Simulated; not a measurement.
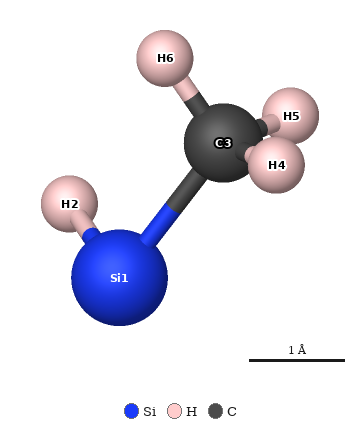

Fig. 1: The structure (ball-and-stick view, seen at a tilt; atoms are numbered from 1 in the order of the input).

**Single-point calculation of CH4Si**

System: CH4Si.
Method: RKS wB97M-V/def2-TZVPP.

The geometry comes from this level: PBE0-D4/def2-TZVP.

The program's output:
```
Functional definition: wB97M-V
  name "wB97M-V"
  cite "Mardirossian & Head-Gordon, J. Chem. Phys. 144, 214110 (2016) doi:10.1063/1.4952647"
  cite "Becke, J. Chem. Phys. 107, 8554 (1997) doi:10.1063/1.475007"
  cite "Vydrov & Van Voorhis, J. Chem. Phys. 133, 244103 (2010) doi:10.1063/1.3521275"
  # Of w^i u^j: cxij and so on, Table III.
  parameter omega = 0.3/bohr
  parameter cx = 0.15
  parameter cx01 = 1.007
  parameter cx10 = 0.259
  parameter css00 = 0.443
  parameter css04 = -1.437
  parameter css10 = -4.535
  parameter css20 = -3.390
  parameter css43 = 4.278
  parameter cos00 = 1.000
  parameter cos10 = 1.358
  parameter cos20 = 2.924
  parameter cos21 = -8.812
  parameter cos60 = -1.390
  parameter cos61 = 9.142
  parameter b = 6.0
  parameter c = 0.01
  gx(w, u) = 1 - cx + cx01*u + cx10*w
  gss(w, u) = css00 + css04*u^4 + css10*w + css20*w^2 + css43*w^4*u^3
  gos(w, u) = cos00 + cos10*w + (cos20 + cos21*u)*w^2 + (cos60 + cos61*u)*w^6
  exchange = spin_sum(e_x_unif_sr(omega)*gx(b97_w, b97_u_x)) + cx*exact_x_sr(omega) + exact_x_lr(omega)
  correlation = spin_sum(e_c_pw_mod_same_spin*gss(b97_w, b97_u_same))
      + integral(e_c_pw_mod_opposite_spin*gos(b97_w_opposite, b97_u_opposite)) + vv10(b, c)
707 factors; their error is unknown
175 factors; integrals over basis functions are off by at most 1.5e-5 eV
mean field evaluation 1: about -8973.9640 eV, gradient 3.9e1 eV
mean field evaluation 2: about -8975.0901 eV, gradient 3.0e1 eV
mean field evaluation 4: about -8977.3164 eV, gradient 3.8e-1 eV
mean field evaluation 8: about -8977.3204 eV, gradient 5.8e-3 eV
mean field -8977.32042191 eV, -329.9104404589 hartree, gradient 3.3e-5 eV, S^2 0.000000; 0 other end points of the search recorded, 0 dependent functions left out
reference -8977.32046175 eV, -329.9104419231 hartree; 12, 12 occupied and 117, 117 virtual orbitals, 707 factors
Total energy: -8977.32046175 eV, -329.9104419231 hartree
```

This output came from the following input.

Input:
```yaml
crystal:
  periodic: [false, false, false]
  atoms:
    - {symbol: Si, position_ang: [-1.283411, 0.535072, 0.469459]}
    - {symbol: H, position_ang: [-0.353861, 1.737475, 0.652306]}
    - {symbol: C, position_ang: [-1.135556, 0.530718, -1.417080]}
    - {symbol: H, position_ang: [-1.714533, -0.256107, -1.901989]}
    - {symbol: H, position_ang: [-1.453128, 1.504138, -1.812611]}
    - {symbol: H, position_ang: [-0.081064, 0.427357, -1.703630]}
basis:
  gaussian: {orbitals: def2-TZVPP}
hamiltonian: {xc: {name: wB97M-V}}
```

Launch command:
```bash
dft run in.yaml --threads 4 --pin off --events-out ev --progress --plain --max-ram 9574MiB
```

Results in brief:

| quantity | value |
| --- | --- |
| outcome | converged |
| total energy | −8977.3205 eV |
| SCF solution under orbital rotations | stable |
| hardware | 4 threads of Arm Neoverse V1, 23 GiB of memory available, shared host |
| wall time | 1.7 s (CPU time 6.1 s) |
| peak memory | 0.48 GiB |
